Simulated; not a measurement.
## Field-gradient calculation of FeP

- system: FeP (Pnma, 8 atoms in the cell)
- method: DFT PBE, scalar-relativistic, plane waves, PAW, spin-polarised

The structure derives from an entry of the Crystallography Open Database. Figures and captions count atoms from 1; the log counts them from 0 in places.

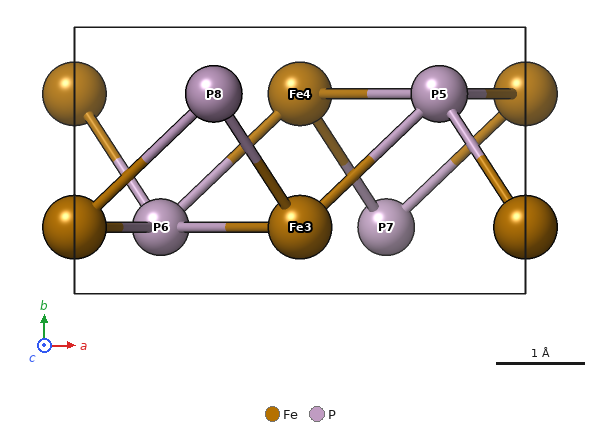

**Figure 1.** The structure as given in the input (ball-and-stick view of the cell of the calculation, along the c axis; atoms are numbered from 1 in the order of the input). Near neighbours in the crystal (not all of them lie inside the picture): Fe has 6 P at 2.23 to 2.34 Å; P has 6 Fe at 2.23 to 2.34 Å.

### Input file
```yaml
crystal:
  lattice:
    - [5.158582182, 0.0, 0.0]
    - [0.0, 3.0495586118, 0.0]
    - [0.0, 0.0, 5.768407251]
  atoms:
    - { symbol: Fe, position: [0.9999388234, 0.75, 0.2020619278], spin: 0.72 }
    - { symbol: Fe, position: [6.10915e-05, 0.25, 0.7979380796], spin: -0.72 }
    - { symbol: Fe, position: [0.5000611766, 0.25, 0.7020619278], spin: 0.72 }
    - { symbol: Fe, position: [0.4999389085, 0.75, 0.2979380796], spin: -0.72 }
    - { symbol: P, position: [0.8088856316, 0.75, 0.5672113367] }
    - { symbol: P, position: [0.1911147907, 0.25, 0.4327886559] }
    - { symbol: P, position: [0.6911143684, 0.25, 0.0672113367] }
    - { symbol: P, position: [0.3088852093, 0.75, 0.9327886559] }
basis:
  ecutwfc: 420
  ecutrho_ratio: 4
kpoints:
  mp_grid: { grid: [8, 12, 6] }
hamiltonian:
  xc: pbe
  pseudopotentials: { kind: paw, frozen_core: stored }
scf:
  occupations: { method: gaussian, width: 0.05 }
  lower_state_search: "off"
output:
  forces: true
  stress: true
  eigenvalues: true
  populations: true
  efg: { contact_densities: true, quadrupole_moments_barn: { Fe: 0.16 } }
magnetization:
  spin_polarized: true
checkpoint:
  read: start.run
  write: ck
  compress: false
  write_wavefunctions: false
  write_every: 100000
```

Command:
```bash
dft run input.yaml --threads 2 --pin off --max-ram 5120MiB --backend cpu --events-out ev --progress --plain --runs-dir out
```

### Output
```
Engine: dft, x86_64-unknown-linux-gnu
Pseudopotentials: kind: paw
Pseudopotential: Fe, paw, valence charge 16, recommended cutoff 420 eV (normal), Fe.paw
Pseudopotential: P, paw, valence charge 5, recommended cutoff 420 eV (normal), P.paw
Functional definition: PBE
  parameter kappa = 0.804
  parameter beta = 0.06672455060314922
  exchange = pbe_x(kappa = kappa, mu = beta*pi^2/3)
  correlation = pbe_c(beta = beta)
Crystal: 8 atoms, lattice volume = 90.745 Å³
Basis set: ecut = 420 eV, 1745 PW (Γ), exchange–correlation on 72×48×80 points (8 copies of the dense FFT grid, shifted against one another)
Bands: 53, of which v1, the nominal top of the filled ones, is band 42 counted from 1 (41 counted from 0)
Symmetry: 4 space group operations
Space group: Pmn21 (ITA 31), of the structure as read, at distance tolerance 4.5e-5 Å
Magnetic group: BNS 62.445 (UNI 543), of the structure as read, at distance tolerance 4.5e-5 Å
k-points: 140 of 576 (time reversal used)
Non-local potential: Fe, projectors of the file, l = 0: 3, l = 1: 2, l = 2: 3, l = 3: 1
Non-local potential: P, projectors of the file, l = 0: 2, l = 1: 2, l = 2: 2
PAW form: soft (Blöchl's): semilocal exchange-correlation on the pseudo side does not see the compensation charge
PAW one-centre angular grid: Fe, 590 points (default); XC on 64 Gauss nodes
PAW one-centre angular grid: P, 110 points (default); XC on 64 Gauss nodes
Initial density: read from a saved state, or passed on in memory by an earlier SCF of this step, an earlier step, the calling program or the single point that the run made first
Stability of the state it starts from, as read at its close in the collinear treatment: not read negative (Ritz values of 1 − χ₀K, real part plus size of imaginary part, from 0.32 to 0.55, by its mixing steps under the symmetry group of the SCF that read it); its run was given moments
Starting moments: Σ|m| = 2.88 μB on 4 of 8 sites; this step starts from the density that it was given
Initial wavefunctions: pseudopotential atomic-orbital guess
Functional: x = pbe(κ = 0.804, μ = 0.2195149727645171), c = pbe(β = 0.06672455060314922)
iter 1 solved again at ethr=3.71e-7 eV; its pass at ethr=3.10e-3 eV (dr2=3.11e-4 eV) is discarded
SCF iter   1: F=—  HF=-20949.702926 eV  |F-HF|=—  |Δ(HF+E_count)|=         —  Δρ=3.33e-7 (↑3.33e-7 ↓3.11e-7)  dr2=2.26e-10  dr2_m=6.58e-12  M=0.000 μB ∫|m|=2.934 μB  β_m=0.30  ethr=3.71e-7  ⟨swp⟩=3.1  Hψ=96235  notcnv=0
eigensolver tolerance schedule: the retry pair's looser diagonalisation over-reported the residual by 1379392.86 of it (diagonalisation noise at an unbounded share of the residual, at the tolerance the schedule requests for it); recorded, not acted on — ethr = c·dr2/N_el stays at c = 1.0e-1
preconditioner: auto → Kerker (q_TF=auto, 2.693 Å⁻¹)  [metal: Δε(μ)=0.008 eV  Ē_g=7.068 eV  σ=0.050 eV  W_gap=0.09  n_scr=38 (ndim 8)  ℏωp=28.1 eV  f_vac=0.000  D(μ)=1.41/eV (n_scr^D=8)]
spin=Collinear: Kerker preconditioning applied to the charge; magnetization (m = ρ↑ − ρ↓) channel mixes plain (no charge-response kernel on spin).
SCF iter   2: F=—  HF=-20949.702915 eV  |F-HF|=—  |Δ(HF+E_count)|=   1.12e-5  Δρ=4.91e-7 (↑4.88e-7 ↓4.91e-7)  dr2=6.79e-10  dr2_m=3.91e-13  M=0.000 μB ∫|m|=2.934 μB  β_m=0.30  ethr=1.00e-12  ⟨swp⟩=7.4  Hψ=61309  notcnv=0
SCF iter   3: F=-20949.702915 eV  HF=-20949.702915 eV  |F-HF|=1.96e-10  |Δ(HF+E_count)|=  7.64e-11  Δρ=2.62e-7 (↑2.60e-7 ↓2.62e-7)  dr2=1.91e-10  dr2_m=2.62e-13  M=0.000 μB ∫|m|=2.934 μB  ethr=1.00e-12  ⟨swp⟩=1.0  Hψ=30816  notcnv=0
SCF 1 converged in 3 iterations: F = -20949.702915 eV  dr2 = 1.91e-10
  greatest PAW one-centre occupation: 1.001 electrons in one spin orbital (limit 2), on the Fe atom at site 3 (counted from 0), in its partial waves of l = 1
SCF converged after 3 iterations
Magnetization: 0.0000 μB (42.0000 up, 42.0000 down)
Absolute magnetization: 2.9333 μB (∫|ρ↑−ρ↓|, with the PAW one-centre terms)
Spin contamination: 0.9136 ħ² per cell (⟨S²⟩ above its minimum at these occupations)
Per-site moments (μB) at R_I (Å): [(0.6566682161223798, 0.9179985804439419), (-0.6566681794099218, 0.9179990697157111), (0.6566682161223788, 0.9179985804439422), (-0.656668179409922, 0.9179990697157109), (0.0011316949589838827, 0.9179990697157109), (-0.0011317552219721125, 0.9179985804439422), (0.0011316949589837066, 0.9179990697157111), (-0.0011317552219720852, 0.9179985804439419)]
Free energy (F): -20949.702915 eV
Harris-Foulkes:  -20949.702915 eV  (|F-HF|=1.96e-10)
Internal energy: -20949.701158 eV  (E = F + TS)
E sigma→0 (E₀):  -20949.702036 eV
Entropy (-TS):   -0.001757 eV (-0.220 meV/atom)
Fermi energy:    16.686769 eV
--- Per-component energies (eV) ---
  E_band       = -790.692670
  E_kinetic    = 1727.666267
  E_local      = -10444.167809  (includes V_loc(G=0)·N_el)
  E_nonlocal   = 987.550628
  E_hartree    = 4511.913795
  E_xc         = -733.120240
  E_vxc        = -871.691642  (∫ρ·V_xc dr)
  E_paw        = -7734.944015  (= ΣΔE_a)
  E_vpaw       = -1213.882989  (= ΣTr[D̂ρ^β])
  E_aug_tail   = 0.003477  (compensation charges beyond the density's cutoff)
  E_ewald      = -9264.603261
  E_smearing   = -0.001757  (= −TS)
  E_closure    = -0.000000  (closes the sum)
  Σ components = -20949.702915   (vs F -20949.702915, Δ=0.00e0)
--- Forces (eV/Å), atoms counted from 1 ---
  atom   1  Fe     0.00500205     0.00000000     0.00314320
  atom   2  Fe    -0.00499831     0.00000000    -0.00313511
  atom   3  Fe    -0.00500205     0.00000000     0.00314320
  atom   4  Fe     0.00499831     0.00000000    -0.00313511
  atom   5  P      0.00473812     0.00000000     0.00539186
  atom   6  P     -0.00476176     0.00000000    -0.00539997
  atom   7  P     -0.00473812     0.00000000     0.00539186
  atom   8  P      0.00476176     0.00000000    -0.00539997
  max |Σ_I F_I| component: 2.75e-8 eV/Å
--- Stress (GPa, compression-positive) ---
        0.037269       0.000000       0.000000
        0.000000      -0.011448       0.000000
        0.000000       0.000000       0.001316
  P = ⅓ Tr σ = 0.0090 GPa (0.090 kbar)
--- PAW observables at the nuclei: V_zz in 10²¹ V/m², potentials from the cell's mean, atoms counted from 1 ---
  atom   1  Fe V_zz =    +3.540268   η = 0.7703   by run symmetry: allowed   C_q = +13.6965 MHz
            electrostatic potential = -3211.729487 V   contact ρ = 100571.472036 e/Å³   contact ρ_s (e/Å³): all electrons -0.077359, valence +1.515181
  atom   2  Fe V_zz =    +3.540265   η = 0.7703   by run symmetry: allowed   C_q = +13.6965 MHz
            electrostatic potential = -3211.729486 V   contact ρ = 100571.472052 e/Å³   contact ρ_s (e/Å³): all electrons +0.077357, valence -1.515182
  atom   3  Fe V_zz =    +3.540268   η = 0.7703   by run symmetry: allowed   C_q = +13.6965 MHz
            electrostatic potential = -3211.729487 V   contact ρ = 100571.472036 e/Å³   contact ρ_s (e/Å³): all electrons -0.077359, valence +1.515181
  atom   4  Fe V_zz =    +3.540265   η = 0.7703   by run symmetry: allowed   C_q = +13.6965 MHz
            electrostatic potential = -3211.729486 V   contact ρ = 100571.472052 e/Å³   contact ρ_s (e/Å³): all electrons +0.077357, valence -1.515182
  atom   5  P  V_zz =    -4.789303   η = 0.2937   by run symmetry: allowed
            electrostatic potential = -1501.967163 V   contact ρ = 16019.150244 e/Å³   contact ρ_s (e/Å³): all electrons +0.219751, valence +0.215502
  atom   6  P  V_zz =    -4.789304   η = 0.2937   by run symmetry: allowed
            electrostatic potential = -1501.967161 V   contact ρ = 16019.150247 e/Å³   contact ρ_s (e/Å³): all electrons -0.219752, valence -0.215503
  atom   7  P  V_zz =    -4.789303   η = 0.2937   by run symmetry: allowed
            electrostatic potential = -1501.967163 V   contact ρ = 16019.150244 e/Å³   contact ρ_s (e/Å³): all electrons +0.219751, valence +0.215502
  atom   8  P  V_zz =    -4.789304   η = 0.2937   by run symmetry: allowed
            electrostatic potential = -1501.967161 V   contact ρ = 16019.150247 e/Å³   contact ρ_s (e/Å³): all electrons -0.219752, valence -0.215503
--- Band table (eV; the first three rows and the last of 280) ---
  k-point 0 ↑: bands = ["-70.5201", "-70.5199", "-69.7447", "-69.7446", "-36.7027", "-36.7023", "-36.6565", "-36.6554", "-36.5059", "-36.5057", "-35.9325", "-35.9310", "-35.8875", "-35.8874", "-35.7574", "-35.7571", "1.5439", "3.9230", "5.9143", "5.9699", "9.0823", "9.1647", "11.2492", "11.8041", "12.0759", "12.9527", "13.0588", "13.3167", "13.3370", "13.8280", "14.3457", "14.4193", "14.8797", "14.9648", "15.0915", "15.2996", "15.6133", "15.7675", "15.8915", "16.0772", "16.1112", "16.4828", "16.4946", "17.2863", "18.4225", "18.5399", "19.7048", "19.9239", "20.0337", "20.3368", "21.1201", "22.3122", "22.3552"]
  k-point 1 ↑: bands = ["-70.5200", "-70.5199", "-69.7447", "-69.7446", "-36.7027", "-36.7023", "-36.6565", "-36.6555", "-36.5059", "-36.5057", "-35.9324", "-35.9311", "-35.8876", "-35.8875", "-35.7574", "-35.7572", "1.6506", "3.6442", "6.0009", "6.0297", "8.7696", "9.8414", "10.7322", "11.8664", "12.2657", "13.0026", "13.1397", "13.3316", "13.4152", "13.8329", "14.2567", "14.4046", "14.8853", "14.9039", "14.9479", "15.4000", "15.4175", "15.5666", "15.6784", "16.1217", "16.3586", "16.3877", "16.8021", "17.3459", "18.3470", "18.6025", "19.6211", "19.8928", "19.9327", "20.6461", "20.7826", "22.2318", "22.5866"]
  k-point 2 ↑: bands = ["-70.5200", "-70.5200", "-69.7447", "-69.7446", "-36.7026", "-36.7024", "-36.6562", "-36.6556", "-36.5057", "-36.5056", "-35.9322", "-35.9314", "-35.8876", "-35.8876", "-35.7573", "-35.7572", "1.9624", "3.0569", "6.0809", "6.1657", "8.8124", "9.9258", "10.8278", "12.0676", "12.1911", "13.1332", "13.3436", "13.3849", "13.4609", "13.5726", "14.0290", "14.5380", "14.6027", "14.7229", "15.0445", "15.1023", "15.4107", "15.4380", "15.6539", "16.1580", "16.1870", "16.3372", "17.5167", "17.5594", "18.0793", "18.8269", "19.0629", "19.8059", "20.3187", "20.3873", "21.1380", "21.9942", "22.8306"]
  k-point 139 ↓: bands = ["-70.5180", "-70.5180", "-69.7428", "-69.7428", "-36.7350", "-36.7350", "-36.6477", "-36.6477", "-36.5000", "-36.5000", "-35.9356", "-35.9356", "-35.8857", "-35.8857", "-35.7903", "-35.7903", "5.6536", "5.6536", "5.6577", "5.6577", "9.3138", "9.3138", "9.3314", "9.3314", "12.6832", "12.6832", "12.7890", "12.7890", "13.1845", "13.1845", "13.3001", "13.3001", "14.7935", "14.7935", "14.8799", "14.8799", "15.8430", "15.8430", "16.0141", "16.0141", "16.1498", "16.1498", "17.2440", "17.2440", "18.8340", "18.8340", "18.9307", "18.9307", "19.9283", "19.9283", "19.9916", "19.9916", "22.2658"]
--- Löwdin populations: 8 sites ---
  site symbol       q [e]    m [muB]
     0     Fe     15.7657     0.6723
     1     Fe     15.7657    -0.6723
     2     Fe     15.7657     0.6723
     3     Fe     15.7657    -0.6723
     4      P      4.9452     0.0042
     5      P      4.9452    -0.0042
     6      P      4.9452     0.0042
     7      P      4.9452    -0.0042
  spilling = 0.013766 (of n_electrons = 84.000000)
```

### File populations.tsv
```
# site	symbol	l	j	q_up	q_dn
# orbitals = lowdin
# n_electrons = 84.000000
# spilling = 0.013766
0	Fe	0_3S	-	0.988010	0.988277
0	Fe	0_4S	-	0.276720	0.267981
0	Fe	1_3P	-	2.996716	2.996654
0	Fe	2_3D	-	3.957558	3.293830
1	Fe	0_3S	-	0.988277	0.988010
1	Fe	0_4S	-	0.267981	0.276720
1	Fe	1_3P	-	2.996654	2.996716
1	Fe	2_3D	-	3.293830	3.957558
2	Fe	0_3S	-	0.988010	0.988277
2	Fe	0_4S	-	0.276720	0.267981
2	Fe	1_3P	-	2.996716	2.996654
2	Fe	2_3D	-	3.957558	3.293830
3	Fe	0_3S	-	0.988277	0.988010
3	Fe	0_4S	-	0.267981	0.276720
3	Fe	1_3P	-	2.996654	2.996716
3	Fe	2_3D	-	3.293830	3.957558
4	P	0_3S	-	0.749135	0.745316
4	P	1_3P	-	1.725550	1.725159
5	P	0_3S	-	0.745316	0.749135
5	P	1_3P	-	1.725159	1.725550
6	P	0_3S	-	0.749135	0.745316
6	P	1_3P	-	1.725550	1.725159
7	P	0_3S	-	0.745316	0.749135
7	P	1_3P	-	1.725159	1.725550
```

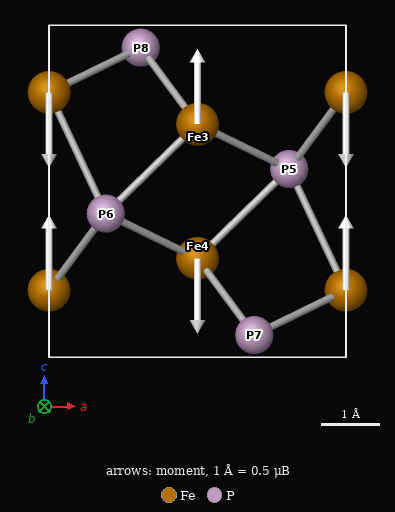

**Figure 2.** Magnetic moments of the sites as white arrows (ball-and-stick view of the cell of the calculation, along the b axis; atoms are numbered from 1 in the order of the input); small moments hardly show. The run is collinear, so the axis drawn is arbitrary. Site moments: Fe1, Fe3 (0.66 μB); Fe2, Fe4 (−0.66 μB). They are counted near the atoms and needn't add up to the moment of the cell.

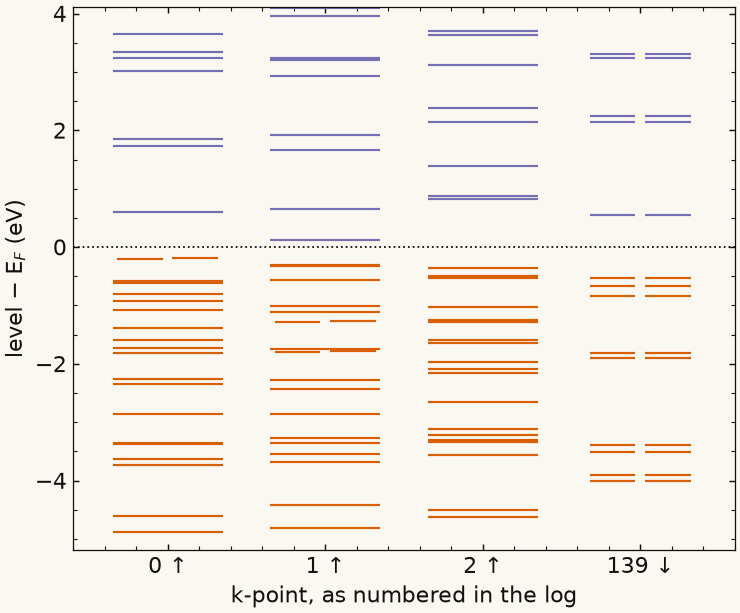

**Figure 3.** Kohn–Sham levels near the Fermi level (dotted) at the few k-points that the log prints; levels within 0.02 eV of each other stand side by side. The system is metallic on the full mesh.

### Key numbers

- outcome: converged
- space group (tolerance 0.01 Å): Pnma (62)
- electrons treated: 84
- free energy: −20949.7029 eV
- Fermi energy: 16.687 eV
- gap on the k-point mesh: none (metallic)
- net moment of the cell: 0.00 μB
- integrated absolute moment: 2.93 μB
- pressure: 0.01 GPa
- field gradient V_zz (10²¹ V/m²): Fe 3.54, Fe 3.54, Fe 3.54, Fe 3.54, P −4.79, P −4.79, P −4.79, P −4.79
- largest force (length of the vector), held atoms and coordinates included: 0.007 eV/Å
- hardware: 2 threads of Intel Xeon @ 2.70GHz, 189 GiB of memory available, shared host
- wall time: 57 s (CPU time 1.8 min)
- peak memory: 1.1 GiB
